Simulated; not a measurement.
# Cu_Al (+1) in a 54-atom cell of AlN (F-43m), part 2 of 2

One charge state (+1) of a substitutional impurity in AlN (F-43m), run in a cell of 54 host atoms with 1 Al taken out and 1 Cu put in.

Plane-wave PAW DFT, r2SCAN; relaxation and single points of a defect supercell at fixed charge in a uniform background.

So far: The structure; Relaxation, r2SCAN.

## (3) Levels and charges at this geometry

Level of this step: plane-wave PAW DFT, r2SCAN; single point of a charged defect supercell on the structure relaxed with r2SCAN; PAW set soft_1.

The relaxed structure is kept and the sampling changed to a 2×2×2 shifted mesh. This run also reports how far each state near the gap is spread, and the spin density at the nuclei.

The sampling is now a 2×2×2 shifted mesh.

qp1_M3.point/input.yaml

```yaml
crystal:
  checkpoint: "../qp1_M3.relax.run"
  host: checkpoint
total_charge: 1
basis:
  ecutwfc: 500
  xc_grid: 2
hamiltonian:
  xc: r2scan
  pseudopotentials: { kind: paw, paw: { folder: soft_1 } }
kpoints:
  mp_grid: { grid: [2, 2, 2], shift: [0.5, 0.5, 0.5] }
magnetization:
  spin_polarized: true
  initial_magnetization: 3
  spin_locking: { lock_magnetization: hard }
scf:
  occupations: { method: fermi_dirac, width: 0.01 }
  max_iter: 60
output:
  forces: true
  eigenvalues: true
  charged_corrections:
    epsilon: 4.64
    static_epsilon: 8.51
    defect_position: [0.333333, 0.666667, 0.666667]
  eigenstates: { localisation: true }
  populations: true
  efg: {}
  band_densities: [{ bands: [v1, v1] }, { bands: [c1, c1] }]
  write_density: true
  write_potential: true
  volumetric_format: npy
checkpoint:
  read: "../qp1_M3.relax.run"
  write: "../qp1_M3.point.run"
  compress: false
  write_wavefunctions: false
  write_every: 100000
```

Run with:

```console
$ dft run input.yaml --threads 4 --pin off --max-ram 7536MiB --backend cpu --events-out ev --progress --plain --runs-dir out
```

Numbers of over 12 decimals in the logs are rounded to 6 here.

The log of the run:

```text
[...]
crystal.checkpoint: the structure is that of <dir>, a `relax` run, at its step 6: its result, under r2scan at a charge of 1 e; 54 atoms read, 1 with a starting moment; crystal.structure_sha256 for this input is
[...]
Crystal: 54 atoms, lattice volume = 563.102 Å³
Basis set: ecut = 500 eV, 14331 PW (Γ), exchange–correlation on 144×144×144 points (8 copies of the dense FFT grid, shifted against one another)
Bands: 171, of which v1, the nominal top of the filled ones, is band 116 counted from 1 (115 counted from 0)
Symmetry: 1 space group operations
[...]
k-points: 4 of 8 (time reversal used)
[...]
Stability of the state it starts from, as read at its close in the collinear treatment: not read, because the mixer in use, unlike msr1, does not test its closes by its own steps (another_mixer); its run was given moments
Starting moments: Σ|m| = 3 μB on 1 of 54 sites; this step starts from the density that it was given
[...]
SCF iter  12: F=-31160.029906 eV  HF=-31160.029906 eV  |F-HF|=2.38e-8  |Δ(HF+E_count)|=   1.84e-8  Δρ=2.68e-6 (↑8.30e-7 ↓2.68e-6)  dr2=4.57e-8  dr2_τ=1.63e-10  dr2_m=5.34e-9  M=3.000 μB ∫|m|=3.123 μB  ethr=4.33e-11  ⟨swp⟩=16.2  Hψ=8585  notcnv=0
SCF 1 converged in 12 iterations: F = -31160.029906 eV  dr2 = 4.57e-8
[...]
this state was not tested for a lower state beside it, because the mixer in use, unlike msr1, does not test its closes by its own steps (another_mixer; see scf.mixing.algorithm and scf.lower_state_search)
SCF converged after 12 iterations
Magnetization: 3.0000 μB (117.0000 up, 114.0000 down)
Absolute magnetization: 3.1304 μB (∫|ρ↑−ρ↓|, with the PAW one-centre terms)
[...]
Per-site moments (μB) at R_I (Å): [(7.282524463287409e-5, 0.778825), (0.000344163, 0.776679), (8.234463611311412e-5, 0.778725), [... 51 left out ...]
Free energy (F): -31160.029906 eV
[...]
Internal energy: -31160.029906 eV  (E = F + TS)
E sigma→0 (E₀):  -31160.029906 eV
Fermi energy:    7.117560 (↑ 9.066235, ↓ 7.064717) eV
[...]
--- Forces (eV/Å), atoms counted from 1 ---
  atom   1  Al     0.06572712     0.03589804     0.01953742
  atom   2  N     -0.05152174    -0.04712733    -0.04714747
  [... 15 atoms left out ...]
  atom  18  N     -0.18780855     0.08884048     0.09637067
  [... 6 atoms left out ...]
  atom  25  Al    -0.07195421     0.08041912    -0.02832111
  [... 4 atoms left out ...]
  atom  30  N      0.08556443    -0.18046784     0.09112507
  atom  31  Al     0.05225947     0.05348611    -0.02172275
  [... 2 atoms left out ...]
  atom  34  N      0.09625301     0.09333797    -0.19016049
  atom  35  Cu     0.03018373     0.02075460     0.03592357
  atom  36  N     -0.11052413    -0.10765885    -0.10949105
  [... 10 atoms left out ...]
  atom  47  Al    -0.03142563     0.07993117    -0.07689212
  [... 3 atoms left out ...]
  atom  51  Al    -0.02765349    -0.07042740     0.08589557
  [... 1 atom left out ...]
  atom  53  Al    -0.02336258     0.04923662     0.06481651
  [... 1 atom left out ...]
  max |Σ_I F_I| component: 2.47e-2 eV/Å
--- PAW observables at the nuclei: V_zz in 10²¹ V/m², potentials from the cell's mean, atoms counted from 1 ---
  [... 34 lines on atoms farther from the defect left out ...]
  atom  18  N  V_zz =    +5.715142   η = 0.0111   by run symmetry: allowed
            electrostatic potential = -515.679612 V   contact ρ = 1412.662380 e/Å³   contact ρ_s (e/Å³): all electrons +0.597557, valence +1.087800
  [... 12 lines on atoms farther from the defect left out ...]
  atom  25  Al V_zz =    +0.955483   η = 0.3765   by run symmetry: allowed
[...]
atom  30  N  V_zz =    +5.702385   η = 0.0108   by run symmetry: allowed
[...]
atom  31  Al V_zz =    +0.927222   η = 0.4588   by run symmetry: allowed
[...]
atom  34  N  V_zz =    +5.722812   η = 0.0108   by run symmetry: allowed
[...]
atom  35  Cu V_zz =    -0.024463   η = 0.5372   by run symmetry: allowed
[...]
atom  36  N  V_zz =    +5.643219   η = 0.0017   by run symmetry: allowed
[...]
atom  47  Al V_zz =    +0.957694   η = 0.3808   by run symmetry: allowed
[...]
atom  51  Al V_zz =    +0.952007   η = 0.3790   by run symmetry: allowed
[...]
atom  53  Al V_zz =    +0.921773   η = 0.4667   by run symmetry: allowed
[...]
--- Charged-cell corrections in eV (Makov–Payne, q = +1.000 e, ε = 4.640 of the electrons, 8.510 with the ions) ---
[...]
E_corr1          = +0.542727  (monopole, q²α_M/2εL)
  F Makov-Payne    = n/a  (the rows are of the electrons' constant alone; dft place-levels tells what screens the charge)
[...]
--- Band table (eV; the first three rows and the last of 8) ---
[...]
[... further k-points left out ...]
--- Löwdin populations: 54 sites ---
  site symbol       q [e]    m [muB]
     0     Al      1.8744    -0.0001
     1      N      6.0401     0.0005
  [... 15 atoms left out ...]
    17      N      5.9232     0.5101
  [... 6 atoms left out ...]
    24     Al      1.8941    -0.0091
  [... 4 atoms left out ...]
    29      N      5.9235     0.5096
    30     Al      1.8935    -0.0094
  [... 2 atoms left out ...]
    33      N      5.9231     0.5101
    34     Cu     17.6902     0.6704
    35      N      5.9260     0.5059
  [... 10 atoms left out ...]
    46     Al      1.8941    -0.0091
  [... 3 atoms left out ...]
    50     Al      1.8941    -0.0092
  [... 1 atom left out ...]
    52     Al      1.8934    -0.0094
  [... 1 atom left out ...]
  spilling = 0.007589 (of n_electrons = 231.000000)
--- Band densities, each state counted as filled ---
  window                                       electrons  max residual (eV)  cut levels
  bands: [v1, v1]                    1.000000 + 1.000000             1.2e-4           2
  bands: [c1, c1]                    1.000000 + 1.000000             1.2e-4           2
```

Run time: 99 s. Hardware: 4 threads of Arm Neoverse V2, shared host; peak memory 3.1 GiB.

The column dr2 measures how far the density is from self-consistency, as an energy; F and HF (Harris–Foulkes) agree once it is small.

Under r2SCAN at a 2×2×2 shifted mesh the largest force component on this structure is 0.19 eV/Å, so it isn't at rest in these settings.

From eigenstates.tsv, first k-point; energies on the run's zero. The participation number counts the atoms that a state is spread over, of 54; bands count from 0.

```csv
spin,band,energy (eV),occupation,participation,largest share on,share
down,108,6.454,1.00,26.5,N2,0.08
down,109,6.461,1.00,30.1,N42,0.05
down,110,6.561,1.00,28.3,N36,0.08
down,111,6.561,1.00,28.2,N36,0.08
down,112,6.728,1.00,26.1,N40,0.07
down,113,6.728,1.00,26.1,N44,0.07
down,114,7.650,0.00,4.9,Cu35,0.32
down,115,7.903,0.00,5.6,Cu35,0.28
down,116,7.904,0.00,5.6,Cu35,0.28
down,117,12.043,0.00,49.4,Al9,0.03
down,118,12.086,0.00,49.1,Al9,0.03
up,111,6.475,1.00,25.8,N38,0.09
up,112,6.497,1.00,11.1,N36,0.21
up,113,6.638,1.00,24.6,N34,0.07
up,114,6.638,1.00,24.5,N30,0.07
up,115,6.837,1.00,19.4,N30,0.12
up,116,6.837,1.00,19.3,N18,0.12
up,117,11.988,0.00,50.1,Al9,0.03
up,118,12.062,0.00,49.3,Al9,0.03
up,119,12.062,0.00,49.4,Al9,0.03
up,120,12.110,0.00,53.1,N10,0.03
up,121,12.815,0.00,49.0,Al11,0.03
```

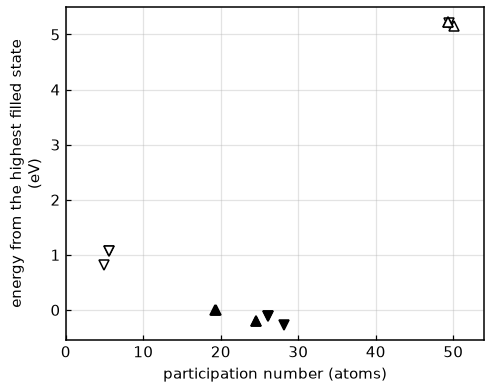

States next to the filling edge at the first k-point: energy against spread. Filled marks are occupied, open marks empty; triangles up and down are the spins.

Under r2SCAN at the first k-point of a 2×2×2 shifted mesh, the highest filled state is spin up, spread over 19 of 54 atoms, and the lowest empty one, 0.81 eV above it, is spin down, spread over 5 of 54 atoms.

Valence electrons by atom (Löwdin), nearest atoms first, with the excess over far atoms of the same element, which can also hold differences between inequivalent host sites (the log counts sites from 0):

```csv
atom,distance from the centre (Å),electrons,excess
Cu35,0.01,17.690,-
N36,1.95,5.926,-0.107
N30,1.95,5.923,-0.110
N34,1.96,5.923,-0.110
N18,1.97,5.923,-0.110
Al53,3.10,1.893,0.018
Al47,3.10,1.894,0.018
Al31,3.10,1.893,0.018
```

The largest moments in the atoms' spheres: Cu35 0.82, N34 0.34, N18 0.34, N30 0.34, N36 0.34, N32 0.05 μB.

Contact couplings A = (2/3) μ0 ge μB gN μN ρs / (2S h), for each element's most abundant magnetic isotope:

```csv
atom,isotope,distance from the centre (Å),contact spin density (e/Å³),A (MHz)
Cu35,63Cu,0.01,-2.99,-175.4
N36,14N,1.95,0.624,10.0
N34,14N,1.96,0.598,9.5
N30,14N,1.95,0.598,9.5
N18,14N,1.97,0.598,9.5
Al31,27Al,3.10,-0.0535,-3.1
Al53,27Al,3.10,-0.0534,-3.1
Al23,27Al,3.11,-0.0533,-3.1
Al21,27Al,3.12,-0.0490,-2.8
Al51,27Al,3.11,-0.0490,-2.8
```

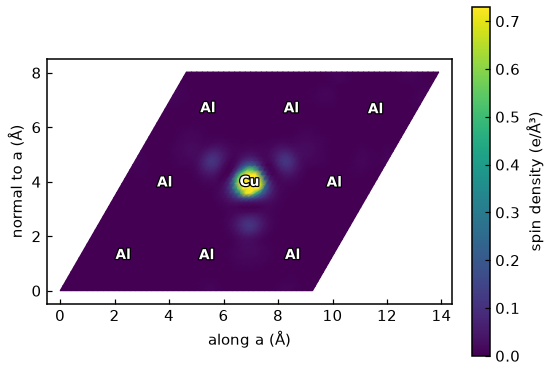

Spin density in the ac plane at fractional y = 0.667, through the centre, with atoms of Al and Cu within 0.45 Å of it.

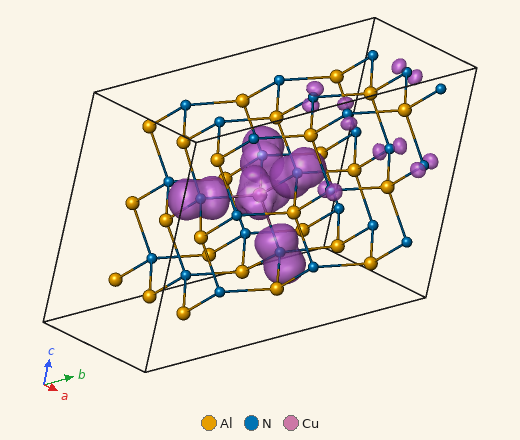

Surface of spin density = 0.055 e/Å³, which holds about 70 % of the integral of its size.

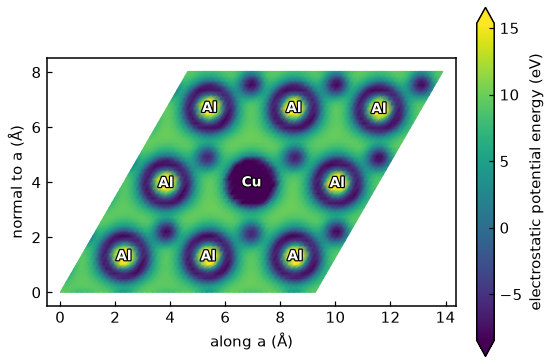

Electrostatic potential energy in the ac plane at fractional y = 0.667, through the centre, with atoms of Al and Cu within 0.45 Å of it. With pseudopotentials it is smooth inside the atoms' cores, unlike the true potential.

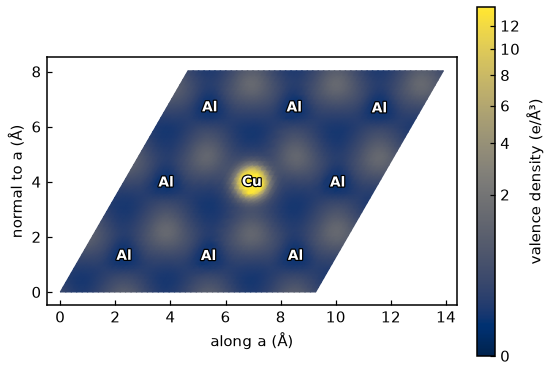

Valence density in the ac plane at fractional y = 0.667, through the centre, with atoms of Al and Cu within 0.45 Å of it. It is the smooth field of the valence electrons, not physical close to the nuclei. The colour scale is stretched toward low values.

From the caveats of place-levels on the r2SCAN run of this state at a 2×2×2 shifted mesh, each cut to its opening words:

- charge +1 (3 μB): its alignment with the host at atomic sites is doubtful: the mean over the far sites moves by -0.1363 eV from their farther parts to their nearer, more than [...]
- charge +1 (3 μB): flagged: stability check not made

## (4) What came out

| Property | Result |
| --- | --- |
| charge | +1 |
| total moment | 3.00 μB, locked in the input |
| energy gained in the first finished relaxation of this state as set up | 1.99 eV, from the randomly displaced start |
| largest displacement from the ideal sites | 0.07 Å |
| neighbours of Cu35 | N 1.96, N 1.96, N 1.96, N 1.96, Al 3.11, Al 3.11, Al 3.11, Al 3.11, Al 3.11, Al 3.11, Al 3.11, Al 3.11, Al 3.11, Al 3.11 Å |
| correction by place-levels, image charge and alignment (r2SCAN) | 0.37 eV |
| move of Cu35 off its site | 0.01 Å |
| highest filled state at the first k-point | spin up, spread over 19 of 54 atoms |
| lowest empty state at the first k-point | 0.81 eV above it, spin down, spread over 5 of 54 atoms |
| largest moment in an atom's sphere | 0.82 μB on Cu35 |

What this shows: At charge +1 the cell relaxes by 1.99 eV from its start (a figure that depends in part on that start) in its first finished relaxation; after the last one (r2SCAN) atoms stand up to 0.07 Å from the ideal sites; at the first k-point the highest filled state is spread over 19 of 54 atoms and the lowest empty one lies 0.81 eV above it. place-levels (r2SCAN) holds charge +1 at 3 μB (lowest) and 1 μB (0.23 eV over the lowest), and puts (+1/0) at 0.57 eV above the valence top, with a gap of 3.92 eV. The energy fell by 1.986 eV from the randomly displaced start; against the sites as typed, N34 ends farthest off, by 0.07 Å, once the mean shift is taken out. Against a neutral run at the same places, place-levels reads the difference in charge as narrow (0.80 Å where it is widest against the cell, wide from 1.31 Å); the carrier so read can be that of either run. Keep in mind: r2SCAN makes the gap too small and tends to spread out bound carriers; force components of up to 0.19 eV/Å remain in a run at the final settings.

[Logs are printed without paths, hosts, clocks, repeated set-up lines and the standing remarks that a program may print on its own settings, such as how far it seeks lower states.]

[Hosts, paths, dates, database ids (printed as entryN), source tags and the programs' standing remarks are cut or masked in the printed files.]

[A defect's name tells the site on which it was built; relaxed atoms can leave that site.]

[For some hosts the program warned that the k-mesh of the response run may be too coarse for force constants and the static dielectric constant; such warnings are not shown here.]
